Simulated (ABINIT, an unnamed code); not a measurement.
# Ca2H6Ru (Fm-3m): Bethe-Salpeter spectra with ABINIT, part 2 of 3

Wanted: excitons and ε₂ of Ca2H6Ru (Fm-3m), with cost.

ABINIT 10.8.3 and the unnamed code; LDA and many-body steps on it, plane waves. Known limits of the many-body steps: not at the basis limit; no spin polarisation; d states lean on the start; no spin-orbit coupling; coarse k mesh; bindings not settled in the k mesh.

So far. Step 5 (Excitons): The lowest state lies at 2.452 eV, 1.068 eV under the direct gap. Step 6 (Triplet (no exchange term)): The lowest triplet lies at 2.452 eV; without spin-orbit coupling triplets are dark, so no spectrum is read.

**7. Beyond Tamm-Dancoff**

Level of this step: Bethe-Salpeter equation on LDA with a scissors shift, plane waves, norm-conserving pseudopotentials (ABINIT).

Input file run.abi:

```
acell 3*1.0 Angstrom
rprim 
  -0.000000000000 3.596686060000 3.596686060000
  3.596686060000 -0.000000000000 3.596686060000
  3.596686060000 3.596686060000 -0.000000000000
ntypat 3
znucl 20 1 44
natom 9
typat 1 1 2 2 2 2 2 2 3
xred 
  0.750000000000 0.750000000000 0.750000000000
  0.250000000000 0.250000000000 0.250000000000
  0.762900690000 0.762900690000 0.237099310000
  0.237099310000 0.762900690000 0.237099310000
  0.762900690000 0.237099310000 0.237099310000
  0.237099310000 0.237099310000 0.762900690000
  0.762900690000 0.237099310000 0.762900690000
  0.237099310000 0.762900690000 0.762900690000
  0.000000000000 0.000000000000 0.000000000000
pp_dirpath "pseudos"
pseudos "Ca.upf, H.upf, Ru.upf"
ecut 40
ngkpt 2 2 2
nshiftk 1
shiftk 0 0 0
kptopt 1
chksymbreak 0
istwfk *1
occopt 1
irdwfk 1
optdriver 99
bs_calctype 1
mbpt_sciss 1.221 eV
bs_loband 16
nband 26
bs_exchange_term 1
bs_coulomb_term 11
bs_coupling 1
bs_algorithm 1
bs_freq_mesh 0 8 0.05 eV
zcut 0.15 eV
ecuteps 3.6
ecutwfn 20
inclvkb 2
irdscr 1
indata_prefix "in"
outdata_prefix "out"
tmpdata_prefix "tmp"
```

Command:

```
$ OMP_NUM_THREADS=1 mpirun -n 4 abinit run.abi > log
```

Numbers of over 12 decimals in the logs are rounded to 6 here.

Log:

```text
.Version 10.8.3 of ABINIT. v10.8.2 released Aug 2026.

 Symmetries : space group Fm -3 m (#225); Bravais cF (face-center cubic)
[... echo of the input left out ...]
== DATASET  1 ==================================================================
-   mpi_nproc: 4, omp_nthreads: 1 (-1 if OMP is not activated)

--- !DatasetInfo
iteration_state: {dtset: 1, }
dimensions: {natom: 9, nkpt: 3, mband: 26, nsppol: 1, nspinor: 1, nspden: 1, mpw: 2733, }
cutoff_energies: {ecut:  20.0, pawecutdg:  -1.0, }
electrons: {nelect:   4.20000000E+01, charge:   0.00000000E+00, occopt:   1.00000000E+00, tsmear:   1.00000000E-02, }

 Exciton: Calculation of dielectric properties by solving the Bethe-Salpeter equation
 in frequency domain and reciprocal space on a transitions basis set.
 Based on a program developed by L. Reining, V. Olevano, F. Sottile,
 S. Albrecht, and G. Onida. Incorporated in ABINIT by M. Giantomassi.

.Using double precision arithmetic ; gwpc =  8

[... cell and pseudopotentials left out ...]
--------------------------------------------------------------------------------

 ==== K-mesh for the wavefunctions ====
 Number of points in the irreducible wedge :     3
[... list of points left out ...]
 Together with 48 symmetry operations and time-reversal symmetry
 yields     8 points in the full Brillouin Zone.

 ==== Q-mesh for the screening function ====
 Number of points in the irreducible wedge :     3
[... list of points left out ...]
 Together with 48 symmetry operations and time-reversal symmetry
 yields     8 points in the full Brillouin Zone.

 vcoul_init : cutoff-mode = AUXILIARY_FUNCTION
 q-points for optical limit:   1
     1)      0.000010    0.000020    0.000030
 setmesh: FFT mesh size selected  =    27x   27x   27
[...]
q = (  0.000000  0.000000  1.249082) [r.l.u.]
 q = (  0.000000  1.081737  1.081737) [r.l.u.]
 q = (  1.081737  0.000000  1.081737) [r.l.u.]
 q = (  1.081737  1.081737  0.000000) [r.l.u.]
 Number of electrons calculated from density =   41.9910; Expected =   42.0000
 average of density, n =  0.066869
 r_s =    1.5284
 omega_plasma =   24.9440 [eV]

. Writing resonant excitonic Hamiltonian on file out_BSR; file size=   0.00 [Gb].
. Writing coupling excitonic Hamiltonian on file out_BSC; file size=   0.00 [Gb].
. Direct diagonalization of the full excitonic Hamiltonian, Matrix size= 480
. Using LAPACK sequential version to solve FHv = ev with H positive definite.
 First excitonic eigenvalue:    2.47 [eV].
 Last  excitonic eigenvalue:    9.10 [eV].

 GW  direct gap       3.52  0.00 [eV]
 EXC direct gap       2.47  0.00 [eV]
 EXC binding energy   1.05  0.00 [eV]

 Excitonic eigenvalues up to the GW energy gap [eV]
241 (  2.47  0.00)
242 (  2.56  0.00)
243 (  2.56  0.00)
[...]
248 (  3.44  0.00)
249 (  3.48  0.00)

 Macroscopic dielectric function:
 omega [eV] <KS_RPA_nlf>  <GW_RPA_nlf>  <BSE>
   0.0000   3.7605   0.0000   3.1839   0.0000   3.3340   0.0000
   0.0500   3.7608   0.0020   3.1840   0.0010   3.3343   0.0014
   0.1000   3.7618   0.0041   3.1845   0.0019   3.3349   0.0028
[...]
0.4000   3.7823   0.0166   3.1942   0.0078   3.3489   0.0112
   0.4500   3.7881   0.0187   3.1970   0.0089   3.3528   0.0127

 Writing KS-RPA macroscopic dielectric function without local fields to file: out_RPA_NLF_MDF
 Writing GW-RPA macroscopic dielectric function without local fields to file: out_GW_NLF_MDF
 Writing EXC Macroscopic dielectric function to file: out_EXC_MDF

== END DATASET(S) ==============================================================
================================================================================

 -outvars: echo values of variables after computation  --------
           etotal      0.0000000000E+00
            nband          26
             nkpt           3
          spgroup         225
 [... the other variables as echoed above ...]

 Calculation completed.
```

The job ended (4 MPI ranks of Arm Neoverse V1, shared host).

Numbers from this step:

| Item | Value |
| --- | --- |
| direct gap of the transition levels | 3.520 eV |
| transitions in the window | 240 |
| lowest state | 2.47 eV |
| binding of the lowest state below the direct gap | 1.050 eV |
| Coulomb term of one mesh cell | 0.8857 eV |

The binding is 1.2 times the screened Coulomb term of one mesh cell (0.89 eV), so it is not shown settled.

The lowest state lies at 2.470 eV, 1.050 eV under the direct gap.

The ε₂ has structure finer than the step of the table below, so its rows give means over 0.5 eV, whole bins alone (the curve runs from 0 to 7.95 eV). Peaks (eV: height): BSE 4.25: 10.1, 5.35: 14.3; no electron-hole interaction 4.95: 9.91, 6.15: 16.8; Kohn-Sham, no shift 3.75: 9.98, 4.95: 16.9, 7.60: 3.20.

Mean over the three Cartesian directions of q; broadening 0.15 eV; transition window only. Limits: finite bands, cutoff and mesh; no spin polarisation; d states lean on the start; no spin-orbit coupling; coarse k mesh; exciton not shown settled in the k mesh. ε₂ against photon energy; means over each step:

| photon energy (eV) | BSE | no electron-hole interaction | Kohn-Sham, no shift |
| --- | --- | --- | --- |
| 0.5 | 0.0143 | 0.00991 | 0.0210 |
| 1.0 | 0.0305 | 0.0208 | 0.0460 |
| 1.5 | 0.0516 | 0.0340 | 0.0807 |
| 2.0 | 0.0830 | 0.0516 | 0.139 |
| 2.5 | 0.137 | 0.0773 | 0.263 |
| 3.0 | 0.255 | 0.120 | 0.690 |
| 3.5 | 0.662 | 0.203 | 4.89 |
| 4.0 | 4.56 | 0.427 | 4.74 |
| 4.5 | 4.94 | 1.88 | 5.17 |
| 5.0 | 4.94 | 6.88 | 12.3 |
| 5.5 | 10.5 | 3.92 | 4.69 |
| 6.0 | 5.08 | 10.1 | 3.02 |
| 6.5 | 2.64 | 7.77 | 0.604 |
| 7.0 | 0.550 | 3.94 | 0.451 |
| 7.5 | 0.366 | 1.10 | 1.94 |

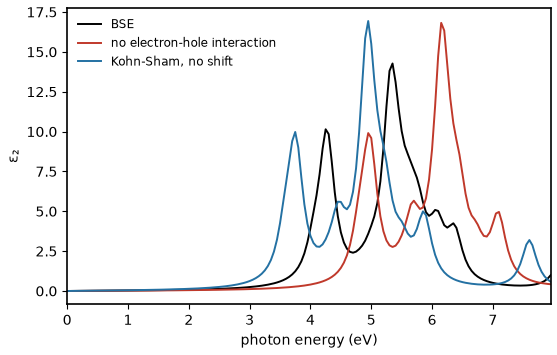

ε₂, plotted against photon energy.

**8. Dielectric constant by perturbation theory**

This step: unnamed code; DFT, LDA, linear response to an electric field, plane waves, PAW.

The response to a uniform field gives ε∞, a yardstick for the screening that GW builds on its mesh.

Input file input.yaml:

```yaml
crystal:
  lattice:
    - [0.0, 3.59668606, 3.59668606]
    - [3.59668606, 0.0, 3.59668606]
    - [3.59668606, 3.59668606, 0.0]
  atoms:
    - { symbol: Ca, position: [0.75, 0.75, 0.75] }
    - { symbol: Ca, position: [0.25, 0.25, 0.25] }
    - { symbol: H, position: [0.76290069, 0.76290069, 0.23709931] }
    - { symbol: H, position: [0.23709931, 0.76290069, 0.23709931] }
    - { symbol: H, position: [0.76290069, 0.23709931, 0.23709931] }
    - { symbol: H, position: [0.23709931, 0.23709931, 0.76290069] }
    - { symbol: H, position: [0.76290069, 0.23709931, 0.76290069] }
    - { symbol: H, position: [0.23709931, 0.76290069, 0.76290069] }
    - { symbol: Ru, position: [0.0, 0.0, 0.0] }
kpoints:
  mp_grid: { grid: [6, 6, 6] }
hamiltonian:
  xc: lda
scf:
  occupations: { method: fixed }
dielectric: {}
```

Command:

```
$ dft run input.yaml --threads 4 --pin off --max-ram 7372MiB --backend cpu --events-out ev --progress --plain --runs-dir out
```

Log:

```text
Engine: dft, aarch64-unknown-linux-gnu
Pseudopotentials: kind: paw
Pseudopotential: Ca, paw, valence charge 10, recommended cutoff 420 eV (normal), Ca.paw
Pseudopotential: H, paw, valence charge 1, recommended cutoff 420 eV (normal), H.paw
Pseudopotential: Ru, paw, valence charge 16, recommended cutoff 420 eV (normal), Ru.paw
Functional definition: SPW92
  exchange = slater_x
  correlation = pw_c
[...]
site 5:
[...]
site 6:
[...]
site 7:
[...]
-0.00000   -0.00000   -0.01754
    site 8:
        -2.71285   -0.00000   -0.00000
         0.00000   -2.71285   -0.00000
         0.00000    0.00000   -2.71285
  Z* charge neutrality: 3.603e-4 e pre-enforcement
  solved inside a basis spanned on kpoints, on 6×6×6 k-points, its susceptibility summed on 10×10×10: ε∞ is read to err by 1.2e-2, Z* by 1.7e-2 e (field_mesh: kpoints solves on kpoints); Z* is corrected for what the basis lacks
[key lines of the parts left out:]
SCF converged after 9 iterations
Free energy (F): -9403.346027 eV
Fermi energy:    6.270258 eV
```

It took 23 s on 4 threads; peak memory 0.63 GiB; 85 s of CPU time.

The field response gives a mean ε∞ of 4.86, which the model screening below takes as its input.

**9. Model screening**

This step: ABINIT 10.8.3; Bethe-Salpeter equation on LDA with a scissors shift, plane waves, norm-conserving pseudopotentials.

Edit run.abi of step 7 so:

```diff
@@ -33,9 +33,9 @@
 mbpt_sciss 1.221 eV
-bs_loband 16
-nband 26
+bs_loband 13
+nband 31
 bs_exchange_term 1
-bs_coulomb_term 11
-bs_coupling 1
-bs_algorithm 1
-bs_freq_mesh 0 8 0.05 eV
+bs_coulomb_term 21
+bs_coupling 0
+bs_algorithm 2
+bs_freq_mesh 0 10 0.1 eV
 zcut 0.15 eV
@@ -44,3 +44,6 @@
 inclvkb 2
-irdscr 1
+mdf_epsinf 4.86
+irdden 1
+bs_haydock_niter 300
+bs_haydock_tol -0.02 0
 indata_prefix "in"
```

Command:

```
$ OMP_NUM_THREADS=1 mpirun -n 4 abinit run.abi > log
```

Log:

```text
.Version 10.8.3 of ABINIT. v10.8.2 released Aug 2026.

 Symmetries : space group Fm -3 m (#225); Bravais cF (face-center cubic)
[... echo of the input left out ...]
== DATASET  1 ==================================================================
-   mpi_nproc: 4, omp_nthreads: 1 (-1 if OMP is not activated)

--- !DatasetInfo
iteration_state: {dtset: 1, }
dimensions: {natom: 9, nkpt: 3, mband: 31, nsppol: 1, nspinor: 1, nspden: 1, mpw: 2733, }
cutoff_energies: {ecut:  20.0, pawecutdg:  -1.0, }
[...]
0.1000   4.9809   0.0047   4.2311   0.0024   4.6481   0.0035
   0.2000   4.9856   0.0095   4.2335   0.0047   4.6516   0.0071
[...]
0.8000   5.0834   0.0405   4.2816   0.0196   4.7240   0.0297
   0.9000   5.1122   0.0464   4.2956   0.0223   4.7451   0.0339

== END DATASET(S) ==============================================================
================================================================================

 -outvars: echo values of variables after computation  --------
           etotal      0.0000000000E+00
            nband          31
             nkpt           3
          spgroup         225
 [... the other variables as echoed above ...]

 Calculation completed.
```

Numbers from this step:

| Quantity | Value |
| --- | --- |
| direct gap of the transition levels | 3.520 eV |
| transitions in the window | 720 |
| Coulomb term of one mesh cell | 0.9288 eV |

The ε₂ has structure finer than the step of the table below, so its rows give means over 0.5 eV, whole bins alone (the curve runs from 0 to 10 eV). Peaks (eV: height): BSE 4.20: 10.4, 5.30: 15.4, 7.00: 10.2, 8.00: 7.41, 9.40: 3.99; no electron-hole interaction 5.00: 9.65, 6.20: 16.5, 7.90: 10.1, 8.80: 8.61; Kohn-Sham, no shift 3.70: 9.45, 4.90: 16.0, 6.60: 9.88, 7.60: 8.44.

Mean over the three Cartesian directions of q; broadening 0.15 eV; transition window only. Limits: finite bands, cutoff and mesh; no spin polarisation; d states lean on the start; no spin-orbit coupling; coarse k mesh; exciton not shown settled in the k mesh. ε₂ against photon energy; means over each step:

| photon energy (eV) | BSE | no electron-hole interaction | Kohn-Sham, no shift |
| --- | --- | --- | --- |
| 0.5 | 0.0181 | 0.0120 | 0.0245 |
| 1.0 | 0.0386 | 0.0252 | 0.0531 |
| 1.5 | 0.0646 | 0.0409 | 0.0921 |
| 2.0 | 0.102 | 0.0612 | 0.155 |
| 2.5 | 0.166 | 0.0903 | 0.287 |
| 3.0 | 0.300 | 0.137 | 0.736 |
| 3.5 | 0.776 | 0.226 | 4.90 |
| 4.0 | 5.22 | 0.460 | 4.84 |
| 4.5 | 4.71 | 2.01 | 5.37 |
| 5.0 | 5.55 | 6.80 | 12.2 |
| 5.5 | 11.4 | 4.01 | 5.10 |
| 6.0 | 5.83 | 10.1 | 3.90 |
| 6.5 | 4.17 | 8.11 | 7.01 |
| 7.0 | 7.98 | 4.41 | 4.35 |
| 7.5 | 4.15 | 4.26 | 6.49 |
| 8.0 | 6.13 | 7.04 | 4.10 |
| 8.5 | 2.76 | 4.71 | 3.49 |
| 9.0 | 2.41 | 5.88 | 2.33 |
| 9.5 | 3.20 | 3.26 | 1.33 |

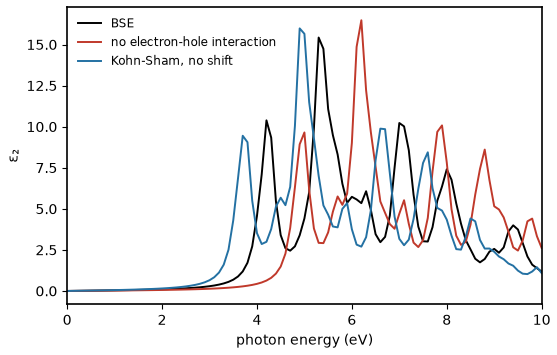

ε₂, plotted against photon energy.

**10. Empty states on the mesh, 4×4×4 mesh, 42 bands**

This step: DFT, LDA, plane waves, norm-conserving pseudopotentials.

Edit run.abi of step 9 so:

```diff
@@ -22,28 +22,15 @@
 ecut 40
-ngkpt 2 2 2
+ngkpt 4 4 4
 nshiftk 1
-shiftk 0 0 0
-kptopt 1
+shiftk 0.11 0.21 0.31
+kptopt 3
 chksymbreak 0
+iscf -2
+irdden 1
 istwfk *1
-occopt 1
-irdwfk 1
-optdriver 99
-bs_calctype 1
-mbpt_sciss 1.221 eV
-bs_loband 13
-nband 31
-bs_exchange_term 1
-bs_coulomb_term 21
-bs_coupling 0
-bs_algorithm 2
-bs_freq_mesh 0 10 0.1 eV
-zcut 0.15 eV
-ecuteps 3.6
-ecutwfn 20
-inclvkb 2
-mdf_epsinf 4.86
-irdden 1
-bs_haydock_niter 300
-bs_haydock_tol -0.02 0
+nband 42
+nbdbuf 4
+tolwfr 1e-09
+nstep 60
+prtvol 0
 indata_prefix "in"
```

Log:

```text
.Version 10.8.3 of ABINIT. v10.8.2 released Aug 2026.

 Symmetries : space group Fm -3 m (#225); Bravais cF (face-center cubic)
[... echo of the input left out ...]
== DATASET  1 ==================================================================
-   mpi_nproc: 4, omp_nthreads: 1 (-1 if OMP is not activated)

--- !DatasetInfo
iteration_state: {dtset: 1, }
dimensions: {natom: 9, nkpt: 64, mband: 42, nsppol: 1, nspinor: 1, nspden: 1, mpw: 7625, }
cutoff_energies: {ecut:  40.0, pawecutdg:  -1.0, }
[...]
0.39659    0.39669    0.39828    0.42590    0.43094    0.43966    0.44390    0.44705
   0.46287    0.46621    0.46670    0.46806    0.47046    0.47562    0.48365    0.49363
   0.57444    0.59385
 prteigrs : prtvol=0 or 1, do not print more k-points.

== END DATASET(S) ==============================================================
================================================================================

 -outvars: echo values of variables after computation  --------
            nband          42
             nkpt          64
          spgroup         225
 [... the other variables as echoed above ...]

 Calculation completed.
```

This step gave:

```
gap                                                           : 2.350 eV
k of the valence top                                          : -0.4725, 0.3025, -0.1725
k of the conduction bottom                                    : -0.4725, -0.4475, 0.0775
least direct gap                                              : 2.355 eV
k points computed                                             : 64
lowest point of the top converged band, above the valence top : 8.641 eV
```

On this mesh the gap is 2.350 eV.

**11. Denser, shifted k mesh (4×4×4)**

This step: Bethe-Salpeter equation on LDA with a scissors shift, plane waves, norm-conserving pseudopotentials.

Edit run.abi of step 10 so:

```diff
@@ -27,10 +27,23 @@
 chksymbreak 0
-iscf -2
+istwfk *1
+occopt 1
+irdwfk 1
+optdriver 99
+bs_calctype 1
+mbpt_sciss 1.221 eV
+bs_loband 13
+nband 32
+bs_exchange_term 1
+bs_coulomb_term 21
+bs_coupling 0
+bs_algorithm 2
+bs_freq_mesh 0 10 0.1 eV
+zcut 0.15 eV
+ecuteps 3
+ecutwfn 20
+inclvkb 2
+mdf_epsinf 4.86
 irdden 1
-istwfk *1
-nband 42
-nbdbuf 4
-tolwfr 1e-09
-nstep 60
-prtvol 0
+bs_haydock_niter 300
+bs_haydock_tol -0.02 0
 indata_prefix "in"
```

Log:

```text
.Version 10.8.3 of ABINIT. v10.8.2 released Aug 2026.

 Symmetries : space group Fm -3 m (#225); Bravais cF (face-center cubic)
[... echo of the input left out ...]
== DATASET  1 ==================================================================
-   mpi_nproc: 4, omp_nthreads: 1 (-1 if OMP is not activated)

--- !DatasetInfo
iteration_state: {dtset: 1, }
dimensions: {natom: 9, nkpt: 64, mband: 32, nsppol: 1, nspinor: 1, nspden: 1, mpw: 2711, }
cutoff_energies: {ecut:  20.0, pawecutdg:  -1.0, }
[...]
0.1000   4.4811   0.0037   3.8534   0.0019   4.2417   0.0029
   0.2000   4.4848   0.0075   3.8554   0.0038   4.2446   0.0058
[...]
0.8000   4.5612   0.0316   3.8943   0.0159   4.3037   0.0243
   0.9000   4.5837   0.0361   3.9056   0.0180   4.3209   0.0276

== END DATASET(S) ==============================================================
================================================================================

 -outvars: echo values of variables after computation  --------
           etotal      0.0000000000E+00
            nband          32
             nkpt          64
          spgroup         225
 [... the other variables as echoed above ...]

 Calculation completed.
```

Numbers from this step:

| Quantity | Value |
| --- | --- |
| direct gap of the transition levels | 3.576 eV |
| transitions in the window | 6336 |
| Coulomb term of one mesh cell | 0.4644 eV |

The ε₂ has structure finer than the step of the table below, so its rows give means over 0.5 eV, whole bins alone (the curve runs from 0 to 10 eV). Peaks (eV: height): BSE 5.40: 9.33, 7.50: 6.33; no electron-hole interaction 6.10: 8.08, 8.70: 6.31; Kohn-Sham, no shift 4.90: 8.10, 7.50: 6.31.

Mean over the three Cartesian directions of q; broadening 0.15 eV; transition window only. Limits: finite bands, cutoff and mesh; no spin polarisation; d states lean on the start; no spin-orbit coupling; exciton not shown settled in the k mesh. ε₂ against photon energy; means over each step:

| photon energy (eV) | BSE | no electron-hole interaction | Kohn-Sham, no shift |
| --- | --- | --- | --- |
| 0.5 | 0.0148 | 0.00974 | 0.0192 |
| 1.0 | 0.0314 | 0.0203 | 0.0412 |
| 1.5 | 0.0519 | 0.0327 | 0.0704 |
| 2.0 | 0.0806 | 0.0485 | 0.117 |
| 2.5 | 0.126 | 0.0705 | 0.219 |
| 3.0 | 0.218 | 0.105 | 0.602 |
| 3.5 | 0.533 | 0.170 | 1.65 |
| 4.0 | 1.91 | 0.384 | 4.68 |
| 4.5 | 5.28 | 1.03 | 5.84 |
| 5.0 | 6.79 | 3.37 | 7.84 |
| 5.5 | 8.03 | 5.08 | 7.34 |
| 6.0 | 6.03 | 7.45 | 4.45 |
| 6.5 | 5.02 | 7.85 | 4.12 |
| 7.0 | 4.87 | 5.66 | 4.96 |
| 7.5 | 5.86 | 3.90 | 6.06 |
| 8.0 | 5.09 | 4.60 | 4.28 |
| 8.5 | 3.60 | 5.74 | 3.04 |
| 9.0 | 2.18 | 5.34 | 2.79 |
| 9.5 | 2.16 | 3.25 | 2.17 |

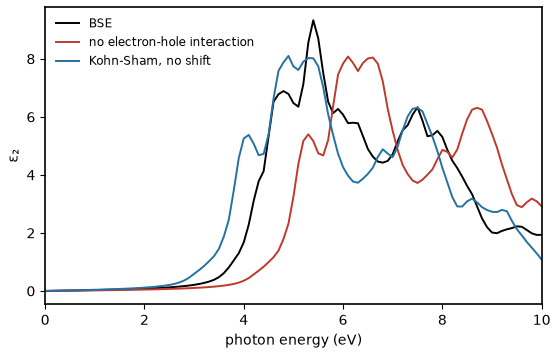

ε₂, plotted against photon energy.

**12. Empty states on the mesh, 4×4×4 mesh, 42 bands**

This step: DFT, LDA, plane waves, norm-conserving pseudopotentials.

Edit run.abi of step 11 so:

```diff
@@ -27,23 +27,10 @@
 chksymbreak 0
+iscf -2
+irdden 1
 istwfk *1
-occopt 1
-irdwfk 1
-optdriver 99
-bs_calctype 1
-mbpt_sciss 1.221 eV
-bs_loband 13
-nband 32
-bs_exchange_term 1
-bs_coulomb_term 21
-bs_coupling 0
-bs_algorithm 2
-bs_freq_mesh 0 10 0.1 eV
-zcut 0.15 eV
-ecuteps 3
-ecutwfn 20
-inclvkb 2
-mdf_epsinf 4.86
-irdden 1
-bs_haydock_niter 300
-bs_haydock_tol -0.02 0
+nband 42
+nbdbuf 4
+tolwfr 1e-09
+nstep 60
+prtvol 0
 indata_prefix "in"
```

Log:

```text
.Version 10.8.3 of ABINIT. v10.8.2 released Aug 2026.

 Symmetries : space group Fm -3 m (#225); Bravais cF (face-center cubic)
[... echo of the input left out ...]
== DATASET  1 ==================================================================
-   mpi_nproc: 4, omp_nthreads: 1 (-1 if OMP is not activated)

--- !DatasetInfo
iteration_state: {dtset: 1, }
dimensions: {natom: 9, nkpt: 64, mband: 42, nsppol: 1, nspinor: 1, nspden: 1, mpw: 7625, }
cutoff_energies: {ecut:  40.0, pawecutdg:  -1.0, }
[...]
0.39659    0.39669    0.39828    0.42590    0.43094    0.43966    0.44390    0.44705
   0.46287    0.46621    0.46670    0.46806    0.47046    0.47562    0.48365    0.49363
   0.57444    0.59385
 prteigrs : prtvol=0 or 1, do not print more k-points.

== END DATASET(S) ==============================================================
================================================================================

 -outvars: echo values of variables after computation  --------
            nband          42
             nkpt          64
          spgroup         225
 [... the other variables as echoed above ...]

 Calculation completed.
```

Numbers from this step:

```yaml
gap: 2.350 eV
k_of_the_valence_top: -0.4725, 0.3025, -0.1725
k_of_the_conduction_bottom: -0.4725, -0.4475, 0.0775
least_direct_gap: 2.355 eV
k_points_computed: 64
lowest_point_of_the_top_converged_band_above_the_valence_top: 8.641 eV
```

On this mesh the gap is 2.350 eV.

(Continued in part 3 of 3.)

[Paths, hosts, dates, memory and timing lines, banners, echoed tables and standing remarks are left out of the program output.]

[Logs are printed without paths, hosts, clocks, repeated set-up lines and the standing remarks that a program may print on its own settings, such as how far it seeks lower states.]

[Runs of the session that timed out or met a known fault of the program may be left out.]

[Hosts, paths, dates, database ids (printed as entryN), source tags and the programs' standing remarks are cut or masked in the printed files.]

[G0W0 gaps are taken among the corrected bands and points alone; a level outside them can change the order at an edge.]

[Where the unnamed code stands beside ABINIT at settings called matched, ABINIT's density can come from a denser mesh and the files from another edition; pairs whose starting gaps differed by over 0.03 eV were left out, so agreement reads better than it is.]
